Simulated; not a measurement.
## Al2O3 (R-3c): V_O, q = +1

Wanted: the geometry of V_O at charge +1 in Al2O3 (R-3c), and the states that it brings. We take a cell of 80 host atoms with 1 O taken out.

Method: plane-wave PAW DFT, r2SCAN and PBE; relaxation and single points of a defect supercell at fixed charge in a uniform background.

**1. Starting point**

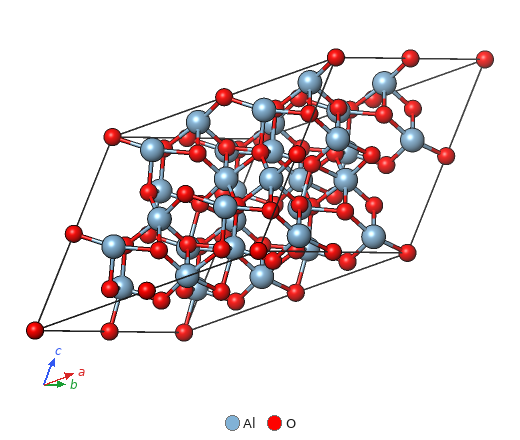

Start, viewed slightly off an axis; aluminium light blue, oxygen red. Bonds to atoms that aren't drawn are left out. Some periodic images of atoms are drawn too.

The cell holds 79 atoms: 32 Al and 47 O. Cell: a = 10.259 Å, b = 10.259 Å, c = 10.259 Å, α = 55.3°, β = 55.3°, γ = 55.3°. It derives from Al2O3 (space group R-3c). Nearest the centre at fractional (0.625, 0.278, 0.472): Al41 at 1.86 Å, Al2 at 1.86 Å, Al53 at 1.97 Å, Al52 at 1.97 Å, O16 at 2.53 Å, O79 at 2.53 Å, O57 at 2.62 Å, O18 at 2.62 Å. The cell carries charge +1.

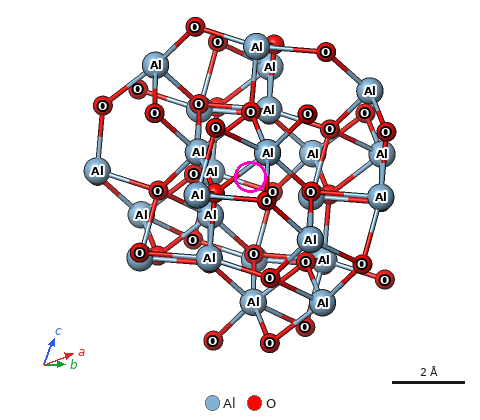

The atoms within 5 Å of the centre. A ring marks the centre wherever it is empty.

Structure file:

```xyz
79
Lattice="4.7587 2.7475 8.6632 -4.7587 2.7475 8.6632 0.0000 -5.4949 8.6632" Properties=species:S:1:pos:R:3 pbc="T T T"
Al    0.0000    0.0000    8.4218
Al    0.0000    0.0000   11.0704
Al    0.0000    0.0000    1.9244
Al    0.0000    0.0000    4.5730
O     0.9215   -1.3737    5.4145
O     1.6504    0.1111    7.5803
O    -1.6504   -0.1111    5.4145
O     0.7290    1.4849    5.4145
O    -0.7290   -1.4849    7.5803
O    -0.9215    1.3737    7.5803
Al    0.0000   -2.7475   12.7534
Al    0.0000   -2.7475   15.4020
Al    0.0000   -2.7475    6.2560
Al    0.0000   -2.7475    8.9046
O     0.9215   -4.1212    9.7461
O     1.6504   -2.6363   11.9119
O    -1.6504   -2.8586    9.7461
O     0.7290   -1.2626    9.7461
O    -0.7290   -4.2323   11.9119
O    -0.9215   -1.3737   11.9119
Al   -2.3794    1.3737   12.7534
Al   -2.3794    1.3737   15.4020
Al   -2.3794    1.3737    6.2560
Al   -2.3794    1.3737    8.9046
O    -1.4579    0.0000    9.7461
O    -0.7290    1.4849   11.9119
O    -4.0298    1.2626    9.7461
O    -1.6504    2.8586    9.7461
O    -3.1083   -0.1111   11.9119
O    -3.3008    2.7475   11.9119
Al   -2.3794   -1.3737   17.0850
Al   -2.3794   -1.3737   19.7336
Al   -2.3794   -1.3737   10.5876
Al   -2.3794   -1.3737   13.2362
O    -1.4579   -2.7475   14.0777
O    -0.7290   -1.2626   16.2435
O    -4.0298   -1.4849   14.0777
O    -1.6504    0.1111   14.0777
O    -3.1083   -2.8586   16.2435
O    -3.3008    0.0000   16.2435
Al    2.3794    1.3737   12.7534
Al    2.3794    1.3737   15.4020
Al    2.3794    1.3737    6.2560
Al    2.3794    1.3737    8.9046
O     3.3008    0.0000    9.7461
O     4.0298    1.4849   11.9119
O     0.7290    1.2626    9.7461
O     3.1083    2.8586    9.7461
O     1.4579    2.7475   11.9119
Al    2.3794   -1.3737   17.0850
Al    2.3794   -1.3737   19.7336
Al    2.3794   -1.3737   10.5876
Al    2.3794   -1.3737   13.2362
O     3.3008   -2.7475   14.0777
O     4.0298   -1.2626   16.2435
O     0.7290   -1.4849   14.0777
O     3.1083    0.1111   14.0777
O     1.6504   -2.8586   16.2435
O     1.4579    0.0000   16.2435
Al    0.0000    2.7475   17.0850
Al    0.0000    2.7475   19.7336
Al    0.0000    2.7475   10.5876
Al    0.0000    2.7475   13.2362
O     0.9215    1.3737   14.0777
O     1.6504    2.8586   16.2435
O    -1.6504    2.6363   14.0777
O     0.7290    4.2323   14.0777
O    -0.7290    1.2626   16.2435
O    -0.9215    4.1212   16.2435
Al    0.0000    0.0000   21.4166
Al    0.0000    0.0000   24.0652
Al    0.0000    0.0000   14.9192
Al    0.0000    0.0000   17.5678
O     0.9215   -1.3737   18.4093
O     1.6504    0.1111   20.5751
O    -1.6504   -0.1111   18.4093
O     0.7290    1.4849   18.4093
O    -0.7290   -1.4849   20.5751
O    -0.9215    1.3737   20.5751
```

The host's dielectric constants go in as inputs: (3.28, 3.28, 3.25) for the electrons alone, (9.55, 9.55, 11.60) with the ions, computed on the host (DFPT, PBEsol).

The cell's shortest repeat is 9.5 Å.

Spin is on, and the cell's moment is fixed at 1 μB.

**2. Relaxing the atoms, r2SCAN**

Random displacements of about 0.05 Å break the site symmetry at the start, so that the relaxation can reach a distorted minimum if there is one. Forces are taken at one point at (¼, ¼, ¼). The cell holds 1 electron fewer than the neutral one, with a uniform background that keeps it neutral on the whole. The electron count is odd, so at least one spin is unpaired; this run locks the moment at 1 μB.

qp1_M1.relax/input.yaml

```yaml
crystal:
  lattice:
    - [2.37936662, 1.37372796, 4.3315957]
    - [-2.37936662, 1.37372796, 4.3315957]
    - [0.0, -2.74745592, 4.3315957]
  atoms:
    - { symbol: Al, position: [0.6480888, 0.6480888, 0.6480888] }
    - { symbol: Al, position: [0.8519112, 0.8519112, 0.8519112] }
    - { symbol: Al, position: [0.1480888, 0.1480888, 0.1480888] }
    - { symbol: Al, position: [0.3519112, 0.3519112, 0.3519112] }
    - { symbol: O, position: [0.44363392, 0.05636608, 0.75] }
    - { symbol: O, position: [0.94363392, 0.25, 0.55636608] }
    - { symbol: O, position: [0.05636608, 0.75, 0.44363392] }
    - { symbol: O, position: [0.75, 0.44363392, 0.05636608] }
    - { symbol: O, position: [0.25, 0.55636608, 0.94363392] }
    - { symbol: O, position: [0.55636608, 0.94363392, 0.25] }
  supercell: [2, 2, 2]
  defects: [{ vacancy: 48 }]
total_charge: 1
basis:
  ecutwfc: 500
  xc_grid: 2
hamiltonian:
  xc: r2scan
kpoints:
  mp_grid: { grid: [1, 1, 1], shift: [0.25, 0.25, 0.25] }
magnetization:
  spin_polarized: true
  initial_magnetization: 1
  spin_locking: { lock_magnetization: hard }
scf:
  occupations: { method: fixed }
  max_iter: 100
output:
  forces: true
  charged_corrections: { epsilon: [3.28, 3.28, 3.25], static_epsilon: [9.55, 9.55, 11.6] }
relax:
  f_tol: 0.02
  max_steps: 80
  random_displacement: { amplitude: 0.05, seed: 131 }
checkpoint:
  write: "../qp1_M1.relax.run"
  compress: false
  write_wavefunctions: true
  write_every: 100000
```

Launch:

```console
dft run input.yaml --threads 4 --pin off --max-ram 6594MiB --backend cpu --events-out ev --progress --plain --runs-dir out
```

Numbers of over 12 decimals in the logs are rounded to 6 here.

What it wrote:

```text
[... repeated set-up lines and file paths are left out, and long positions are rounded to six places ...]
Warning: This run holds its total moment fixed (magnetization.spin_locking.lock_magnetization: hard) and mixes its density by anderson or broyden (scf.mixing.algorithm, typed or taken by auto). [...]
Engine: dft, aarch64-unknown-linux-gnu
Pseudopotentials: kind: paw
Pseudopotential: Al, paw, valence charge 3, recommended cutoff 500 eV (meta_gga), Al.paw
Pseudopotential: O, paw, valence charge 6, recommended cutoff 500 eV (meta_gga), O.paw
Functional definition: r2SCAN
  parameter k0 = 0.174
  parameter k1 = 0.065
  parameter a1 = 4.9479
  exchange = r2scan_x(k0 = k0, k1 = k1, a1 = a1)
  correlation = r2scan_c
Crystal: 79 atoms, lattice volume = 679.597 Å³
Basis set: ecut = 500 eV, 17281 PW (Γ), exchange–correlation on 150×150×150 points (8 copies of the dense FFT grid, shifted against one another)
Bands: 268, of which v1, the nominal top of the filled ones, is band 189 counted from 1 (188 counted from 0)
Symmetry: 1 space group operations
k-points: 1
Non-local potential: Al, projectors of the file, l = 0: 2, l = 1: 2, l = 2: 1
Non-local potential: O, projectors of the file, l = 0: 2, l = 1: 2, l = 2: 1
PAW form: soft (Blöchl's): semilocal exchange-correlation on the pseudo side does not see the compensation charge
PAW frozen core: Al, regenerated for the run's functional (the file was generated under x = pbe(κ = 0.804, μ = 0.219515), c = pbe(β = 0.066725))
PAW frozen core: O, regenerated for the run's functional (the file was generated under x = pbe(κ = 0.804, μ = 0.219515), c = pbe(β = 0.066725))
PAW one-centre angular grid: Al, 302 points (default); XC on 160 Gauss nodes
PAW one-centre angular grid: O, 302 points (default); XC on 160 Gauss nodes
Initial density: superposition of atomic densities (chi_scale 0.1, normalization cell, long waves kept (reshape's long-wave potential 0.20 eV rms))
Starting moments: Σ|m| = 1 μB on 79 of 79 sites
Initial wavefunctions: pseudopotential atomic-orbital guess
Functional: x = r2scan, c = r2scan; τ floored in thin density (d = 2e-4 eV/Å³)
SCF iter   1: F=—  HF=-44178.507573 eV  |F-HF|=—  |Δ(HF+E_count)|=         —  Δρ=6.68e-2 (↑6.56e-2 ↓6.68e-2)  dr2=1.17e2  dr2_τ=3.75e0  dr2_m=9.07e-2  M=1.000 μB ∫|m|=1.016 μB  β_m=1.20  ethr=3.10e-3  ⟨swp⟩=4.0  Hψ=1646  notcnv=0  defer=152
preconditioner: auto → Resta (q_TF=auto, 2.473 Å⁻¹)  ε∞=3.0  [insulator: Δε(μ)=3.858 eV  Ē_g=19.717 eV  n_scr=174 (ndim 8)  ℏωp=27.7 eV  f_vac=0.000  ε∞_Penn≈3.0]
spin=Collinear: Resta preconditioning applied to the charge; magnetization (m = ρ↑ − ρ↓) channel mixes plain (no charge-response kernel on spin).
SCF iter   2: F=—  HF=-44160.694594 eV  |F-HF|=—  |Δ(HF+E_count)|=    1.78e1  Δρ=3.38e-2 (↑3.38e-2 ↓3.36e-2)  dr2=3.19e1  dr2_τ=3.58e-1  dr2_m=1.43e-3  M=1.000 μB ∫|m|=1.076 μB  β_m=1.20  ethr=3.10e-3  ⟨swp⟩=3.0  Hψ=943  notcnv=0  defer=152  κ⁻¹=1.0e0(r=1)
SCF iter   3: F=—  HF=-44159.496379 eV  |F-HF|=—  |Δ(HF+E_count)|=    1.20e0  Δρ=1.77e-2 (↑1.76e-2 ↓1.77e-2)  dr2=4.41e0  dr2_τ=9.64e-2  dr2_m=1.53e-3  M=1.000 μB ∫|m|=1.094 μB  β_m=1.20  ethr=3.10e-3  ⟨swp⟩=3.0  Hψ=838  notcnv=0  defer=155  κ⁻¹=5.8e-2(r=2)
SCF iter   4: F=—  HF=-44159.558483 eV  |F-HF|=—  |Δ(HF+E_count)|=   6.21e-2  Δρ=1.14e-2 (↑1.14e-2 ↓1.13e-2)  dr2=1.45e0  dr2_τ=4.53e-2  dr2_m=4.88e-4  M=1.000 μB ∫|m|=1.095 μB  β_m=1.20  ethr=1.17e-3  ⟨swp⟩=2.0  Hψ=556  notcnv=0  defer=155  κ⁻¹=7.6e-3(r=3)
SCF iter   5: F=—  HF=-44159.522377 eV  |F-HF|=—  |Δ(HF+E_count)|=   3.61e-2  Δρ=1.15e-3 (↑1.15e-3 ↓1.14e-3)  dr2=1.31e-2  dr2_τ=8.37e-4  dr2_m=7.44e-4  M=1.000 μB ∫|m|=1.081 μB  β_m=1.20  ethr=3.84e-4  ⟨swp⟩=3.0  Hψ=673  notcnv=0  defer=155  κ⁻¹=1.9e-4(r=4)
SCF iter   6: F=—  HF=-44159.526258 eV  |F-HF|=—  |Δ(HF+E_count)|=   3.88e-3  Δρ=8.05e-4 (↑8.02e-4 ↓8.05e-4)  dr2=5.85e-3  dr2_τ=3.85e-4  dr2_m=9.75e-6  M=1.000 μB ∫|m|=1.076 μB  β_m=1.20  ethr=3.48e-6  ⟨swp⟩=2.5  Hψ=674  notcnv=0  defer=155  κ⁻¹=3.0e-5(r=5)
SCF iter   7: F=—  HF=-44159.527307 eV  |F-HF|=—  |Δ(HF+E_count)|=   1.05e-3  Δρ=2.96e-4 (↑2.93e-4 ↓2.96e-4)  dr2=8.16e-4  dr2_τ=4.08e-5  dr2_m=8.65e-6  M=1.000 μB ∫|m|=1.075 μB  β_m=1.20  ethr=1.55e-6  ⟨swp⟩=2.5  Hψ=870  notcnv=0  defer=155  κ⁻¹=8.1e-6(r=6)
SCF iter   8: F=—  HF=-44159.527688 eV  |F-HF|=—  |Δ(HF+E_count)|=   3.82e-4  Δρ=6.81e-5 (↑6.81e-5 ↓6.57e-5)  dr2=1.05e-4  dr2_τ=1.79e-6  dr2_m=8.75e-7  M=1.000 μB ∫|m|=1.075 μB  β_m=1.20  ethr=2.17e-7  ⟨swp⟩=2.0  Hψ=717  notcnv=0  defer=155  κ⁻¹=1.8e-6(r=7)
SCF iter   9: F=—  HF=-44159.527702 eV  |F-HF|=—  |Δ(HF+E_count)|=   1.38e-5  Δρ=3.70e-5 (↑3.70e-5 ↓3.64e-5)  dr2=2.83e-5  dr2_τ=4.94e-7  dr2_m=3.58e-7  M=1.000 μB ∫|m|=1.075 μB  β_m=1.20  ethr=2.78e-8  ⟨swp⟩=2.5  Hψ=763  notcnv=0  defer=155  κ⁻¹=2.4e-7(r=8)
SCF iter  10: F=—  HF=-44159.527692 eV  |F-HF|=—  |Δ(HF+E_count)|=   1.03e-5  Δρ=1.98e-5 (↑1.98e-5 ↓1.97e-5)  dr2=7.86e-6  dr2_τ=1.82e-7  dr2_m=6.28e-8  M=1.000 μB ∫|m|=1.075 μB  β_m=1.20  ethr=2.65e-9  ⟨swp⟩=3.0  Hψ=1204  notcnv=0  κ⁻¹=1.5e-7(r=8)
SCF iter  11: F=-44159.527689 eV  HF=-44159.527689 eV  |F-HF|=2.11e-7  |Δ(HF+E_count)|=   2.74e-6  Δρ=6.14e-6 (↑5.66e-6 ↓6.14e-6)  dr2=5.32e-7  dr2_τ=1.71e-8  dr2_m=2.17e-8  M=1.000 μB ∫|m|=1.075 μB  ethr=2.09e-9  ⟨swp⟩=3.0  Hψ=1204  notcnv=0
SCF 1 converged in 11 iterations: F = -44159.527689 eV  dr2 = 5.32e-7
  greatest PAW one-centre occupation: 0.869 electrons in one spin orbital (limit 2), on the O atom at site 17 (counted from 0), in its partial waves of l = 0
relax step   1: F+E_penalty+E_count = -44159.52768865 eV  Δ(F+E_penalty+E_count) = +0.000e0 eV  max|allowed force component| = 2.969e0 eV/Å  Δτ_max = 0.0000 Å  (11 SCF iters, dr2 threshold 1.00e-5 eV, accepted)
[... the SCF cycles and remarks between the steps are left out from here to the last step ...]
relax step   2: F+E_penalty+E_count = -44161.28035206 eV  Δ(F+E_penalty+E_count) = -1.753e0 eV  max|allowed force component| = 1.117e0 eV/Å  Δτ_max = 0.1021 Å  (7 SCF iters, dr2 threshold 1.00e-4 eV, accepted)
relax step   3: F+E_penalty+E_count = -44162.11435788 eV  Δ(F+E_penalty+E_count) = -8.340e-1 eV  max|allowed force component| = 6.945e-2 eV/Å  Δτ_max = 0.0651 Å  (7 SCF iters, dr2 threshold 7.80e-5 eV, accepted)
SCF iter   1: F=—  HF=-44162.117505 eV  |F-HF|=—  |Δ(HF+E_count)|=         —  Δρ=2.42e-4 (↑2.41e-4 ↓2.42e-4)  dr2=1.83e-3  dr2_τ=4.27e-3  dr2_m=7.12e-6  M=1.000 μB ∫|m|=1.060 μB  β_m=1.20  ethr=5.22e-6  ⟨swp⟩=5.0  Hψ=1057  notcnv=0  defer=155
SCF iter   2: F=—  HF=-44162.117530 eV  |F-HF|=—  |Δ(HF+E_count)|=   2.52e-5  Δρ=1.80e-4 (↑1.80e-4 ↓1.80e-4)  dr2=9.96e-4  dr2_τ=4.99e-6  dr2_m=1.61e-7  M=1.000 μB ∫|m|=1.060 μB  β_m=1.20  ethr=4.86e-7  ⟨swp⟩=2.5  Hψ=839  notcnv=0  defer=155  κ⁻¹=1.0e0(r=1)
SCF iter   3: F=—  HF=-44162.117251 eV  |F-HF|=—  |Δ(HF+E_count)|=   2.79e-4  Δρ=7.74e-5 (↑7.72e-5 ↓7.74e-5)  dr2=1.60e-4  dr2_τ=2.10e-6  dr2_m=1.89e-7  M=1.000 μB ∫|m|=1.060 μB  β_m=1.20  ethr=2.64e-7  ⟨swp⟩=2.0  Hψ=565  notcnv=0  defer=154  κ⁻¹=8.3e-2(r=2)
SCF iter   4: F=—  HF=-44162.117259 eV  |F-HF|=—  |Δ(HF+E_count)|=   8.02e-6  Δρ=3.35e-5 (↑3.35e-5 ↓3.35e-5)  dr2=1.53e-5  dr2_τ=3.08e-7  dr2_m=3.10e-8  M=1.000 μB ∫|m|=1.060 μB  β_m=1.20  ethr=4.23e-8  ⟨swp⟩=2.0  Hψ=671  notcnv=0  defer=149  κ⁻¹=9.5e-4(r=3)
SCF iter   5: F=—  HF=-44162.117277 eV  |F-HF|=—  |Δ(HF+E_count)|=   1.80e-5  Δρ=1.52e-5 (↑1.49e-5 ↓1.52e-5)  dr2=3.09e-6  dr2_τ=6.64e-8  dr2_m=2.38e-8  M=1.000 μB ∫|m|=1.060 μB  β_m=1.20  ethr=4.05e-9  ⟨swp⟩=3.0  Hψ=788  notcnv=0  defer=148  κ⁻¹=2.6e-4(r=4)
SCF iter   6: F=—  HF=-44162.117278 eV  |F-HF|=—  |Δ(HF+E_count)|=   5.17e-7  Δρ=5.37e-6 (↑5.37e-6 ↓5.34e-6)  dr2=4.26e-7  dr2_τ=9.64e-9  dr2_m=7.89e-9  M=1.000 μB ∫|m|=1.060 μB  β_m=1.20  ethr=8.21e-10  ⟨swp⟩=2.5  Hψ=656  notcnv=0  defer=148  κ⁻¹=9.7e-5(r=5)
SCF iter   7: F=—  HF=-44162.117278 eV  |F-HF|=—  |Δ(HF+E_count)|=   9.96e-8  Δρ=1.93e-6 (↑1.88e-6 ↓1.93e-6)  dr2=4.15e-8  dr2_τ=1.67e-9  dr2_m=7.60e-10  M=1.000 μB ∫|m|=1.060 μB  β_m=1.20  ethr=2.65e-11  ⟨swp⟩=3.5  Hψ=1296  notcnv=0  κ⁻¹=1.1e-5(r=6)
SCF iter   8: F=-44162.117278 eV  HF=-44162.117278 eV  |F-HF|=1.03e-8  |Δ(HF+E_count)|=   2.52e-8  Δρ=1.21e-6 (↑1.21e-6 ↓1.21e-6)  dr2=1.38e-8  dr2_τ=5.85e-10  dr2_m=4.55e-11  M=1.000 μB ∫|m|=1.060 μB  ethr=1.10e-11  ⟨swp⟩=3.0  Hψ=1077  notcnv=0
SCF 4 converged in 8 iterations: F = -44162.117278 eV  dr2 = 1.38e-8
relax step   4: F+E_penalty+E_count = -44162.11727772 eV  Δ(F+E_penalty+E_count) = -2.920e-3 eV  max|allowed force component| = 1.025e-2 eV/Å  Δτ_max = 0.0068 Å  (8 SCF iters, accepted)
NSCF: frozen V_eff on 1 k-points
the band table was solved once a step of the walk had ended and its energy, with any forces and stress, was formed, with the checks that follow a solve (2824 applications of the Hamiltonian). They found nothing against the state; [...]
iter 1 solved again at ethr=3.67e-12 eV; its pass at ethr=3.10e-3 eV (dr2=1.38e-8 eV) is discarded
SCF iter   1: F=—  HF=-44162.117278 eV  |F-HF|=—  |Δ(HF+E_count)|=         —  Δρ=1.22e-6 (↑1.22e-6 ↓1.21e-6)  dr2=1.38e-8  dr2_τ=5.87e-10  dr2_m=4.49e-11  M=1.000 μB ∫|m|=1.060 μB  β_m=1.20  ethr=3.67e-12  ⟨swp⟩=1.0  Hψ=1494  notcnv=0
SCF iter   2: F=-44162.117278 eV  HF=-44162.117278 eV  |F-HF|=6.18e-9  |Δ(HF+E_count)|=   4.90e-9  Δρ=8.88e-7 (↑8.88e-7 ↓8.87e-7)  dr2=7.83e-9  dr2_τ=3.21e-10  dr2_m=1.98e-12  M=1.000 μB ∫|m|=1.060 μB  ethr=3.67e-12  ⟨swp⟩=2.0  Hψ=921  notcnv=0
SCF 5 converged in 2 iterations: F = -44162.117278 eV  dr2 = 7.83e-9
NSCF: frozen V_eff on 1 k-points
the band table was solved once a step of the walk had ended and its energy, with any forces and stress, was formed, with the checks that follow a solve (1813 applications of the Hamiltonian). They found nothing against the state; [...]
SCF converged after 2 iterations
Stability not checked: this state was not tested for a lower state beside it, because the mixer in use, unlike msr1, does not test its closes by its own steps (another_mixer; see scf.mixing.algorithm and scf.lower_state_search)
Magnetization: 1.0000 μB (189.0000 up, 188.0000 down)
Absolute magnetization: 1.0658 μB (∫|ρ↑−ρ↓|, with the PAW one-centre terms)
Spin contamination: 0.0021 ħ² per cell (⟨S²⟩ above its minimum at these occupations)
Per-site moments (μB) at R_I (Å): [(8.958532919061893e-5, 0.759424), (0.017609, 0.757816), (0.000136009, 0.763495), [... 76 left out ...]
Free energy (F): -44162.117278 eV
Harris-Foulkes:  -44162.117278 eV  (|F-HF|=6.18e-9)
Internal energy: -44162.117278 eV  (E = F + TS)
E sigma→0 (E₀):  -44162.117278 eV
Fermi energy:    9.700421 (↑ 9.700421, ↓ 7.154215) eV
--- Per-component energies (eV) ---
  E_band       = 232.474140
  E_kinetic    = 9346.241299
  E_local      = -15999.027343  (includes V_loc(G=0)·N_el)
  E_nonlocal   = 2497.417317
  E_hartree    = 6006.988948
  E_xc         = -4725.612913
  E_vxc        = -6108.908427  (∫ρ·V_xc dr)
  E_paw        = -22691.281561  (= ΣΔE_a)
  E_vpaw       = -1887.456867  (= ΣTr[D̂ρ^β])
  E_aug_tail   = 0.048471  (compensation charges beyond the density's cutoff)
  E_vtau       = 370.181987  (kinetic-family band-sum trace: ∫τ·v_τ [+ j·A + Jᵃ·Aᵃ] dr)
  E_ewald      = -18593.466815
  E_core_change = -3.424680  (= ΣΔE_core)
  E_smearing   = -0.000000  (= −TS)
  E_closure    = 0.000000  (closes the sum)
  E_deformation_potential = 18.582226  (in the stress; not in F)
  Σ components = -44162.117278   (vs F -44162.117278, Δ=0.00e0)
--- Forces (eV/Å), atoms counted from 1 ---
  atom   1  Al    -0.00351399     0.00025280    -0.00707069
  atom   2  Al    -0.01025038    -0.00273282    -0.01025391
  [... 13 atoms left out ...]
  atom  16  O     -0.00088162     0.00603079     0.00047833
  [... 1 atom left out ...]
  atom  18  O      0.00216614     0.00829083     0.00897539
  [... 22 atoms left out ...]
  atom  41  Al     0.00591542    -0.00424451     0.00589503
  [... 3 atoms left out ...]
  atom  45  O     -0.00672466    -0.00134982     0.00168102
  [... 6 atoms left out ...]
  atom  52  Al     0.00479479    -0.00296484     0.00174692
  atom  53  Al     0.00271740     0.00191789     0.00014984
  [... 2 atoms left out ...]
  atom  56  O      0.00090076     0.00210069    -0.00220161
  atom  57  O     -0.00593340     0.00162011    -0.00351938
  [... 21 atoms left out ...]
  atom  79  O     -0.00122121    -0.00081586    -0.00113282
  max |Σ_I F_I| component: 1.04e-3 eV/Å
--- Charged-cell corrections in eV (Makov–Payne, q = +1.000 e, ε = [9.550, 9.550, 11.600]) ---
  F (periodic)     = -44162.117278  (uncorrected; the corrections below are reported, never added to it)
  E_corr1          = +0.232121  (monopole, q²α_M/2ε̄L, of the cell on which ε is isotropic)
  F Makov-Payne    = -44161.885157  (F + E_corr1; no measured alignment; for a localised charge, not one spread in a band: unchecked)
  no potential alignment in this run, which stands beside a crystal: run the host's input off dft write-host-input, and read the two finished runs by dft place-levels (neither reads a slab, a wire or a sheet, whose cell leaves a vacuum)
--- Band table (eV) ---
  k-point 0 ↑: bands = ["-12.8565", "-12.3540", "-11.9662", "-11.9167", [... 260 left out ...] "21.3992", "21.5149", "21.6404", "21.6560"]
  k-point 0 ↓: bands = ["-12.8477", "-12.3444", "-11.9552", "-11.9011", [... 260 left out ...] "21.4122", "21.5376", "21.6515", "21.6741"]
--- Relaxed structure (4 steps of the walk, 4 accepted, 0 SCFs on fresh bases) ---
  F+E_penalty+E_count = -44162.11727772 eV   max|allowed force component| = 1.025e-2 eV/Å
  atoms:
    - { symbol: Al, position: [0.323171, 0.323343, 0.322768] }
    - { symbol: Al, position: [0.414469, 0.434095, 0.422351] }
    [... 13 atoms left out ...]
    - { symbol: O, position: [0.475680, 0.128300, 0.770668] }
    [... 1 atom left out ...]
    - { symbol: O, position: [0.377460, 0.222831, 0.527746] }
    [... 22 atoms left out ...]
    - { symbol: Al, position: [0.835838, 0.328185, 0.316246] }
    [... 3 atoms left out ...]
    - { symbol: O, position: [0.719495, 0.033301, 0.376848] }
    [... 6 atoms left out ...]
    - { symbol: Al, position: [0.570422, 0.064504, 0.580189] }
    - { symbol: Al, position: [0.679720, 0.170247, 0.686020] }
    [... 2 atoms left out ...]
    - { symbol: O, position: [0.530710, 0.373604, 0.717142] }
    - { symbol: O, position: [0.872682, 0.222726, 0.527591] }
    [... 21 atoms left out ...]
    - { symbol: O, position: [0.774467, 0.979871, 0.622130] }
```

Wall time 2.6 min (4 threads of Arm Neoverse V2, shared host); peak memory 3 GiB.

(Continued in part 2 of 2.)

[Logs are printed without paths, hosts, clocks, repeated set-up lines and the standing remarks that a program may print on its own settings, such as how far it seeks lower states.]

[Hosts, paths, dates, database ids (printed as entryN), source tags and the programs' standing remarks are cut or masked in the printed files.]

[A defect's name tells the site on which it was built; relaxed atoms can leave that site.]

[For some hosts the program warned that the k-mesh of the response run may be too coarse for force constants and the static dielectric constant; such warnings are not shown here.]
